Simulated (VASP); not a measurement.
# Band structure of ZnSe, by element

Stilleite (ZnSe), cubic, space group F4̄3m (No. 216); a = 5.668 Å. Computed with PBE and spin–orbit coupling in VASP (6 × 6 × 6 k-points). The size of the dots shows how much of each state lies on each element, as shares of the weight projected on atoms.

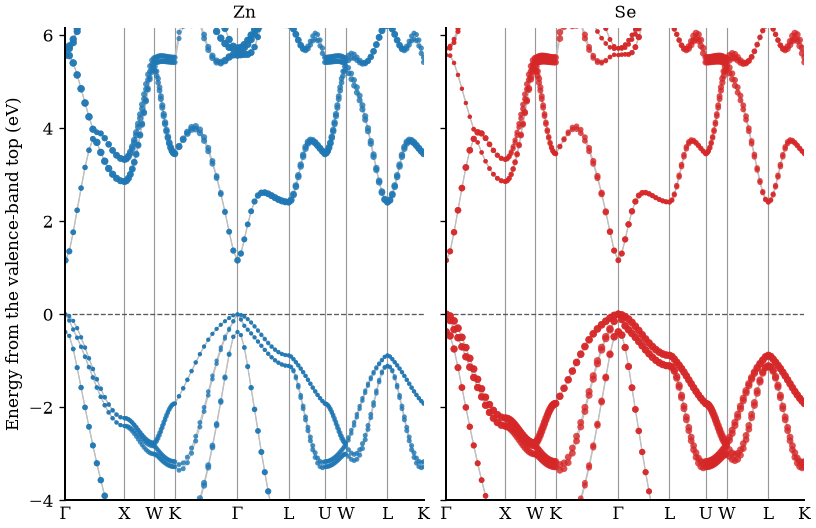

At the valence-band top, at Γ, 79 % of the weight lies on Se and 21 % on Zn. At the conduction-band bottom, at Γ, 56 % of the weight lies on Zn and 44 % on Se. Both band edges lie at Γ on this path. The gap is 1.16 eV and direct on this path, to within 0.01 eV. PBE as a rule gives too small a gap, so the measured one is probably larger.

The run (VASP, SCF and bands, PBE, spin-orbit, ZnSe, 2 atoms, k-mesh 6×6×6, cutoff 400 eV) took 50 s on 4 MPI ranks of Intel Xeon Platinum 8488C (Sapphire Rapids), shared host.
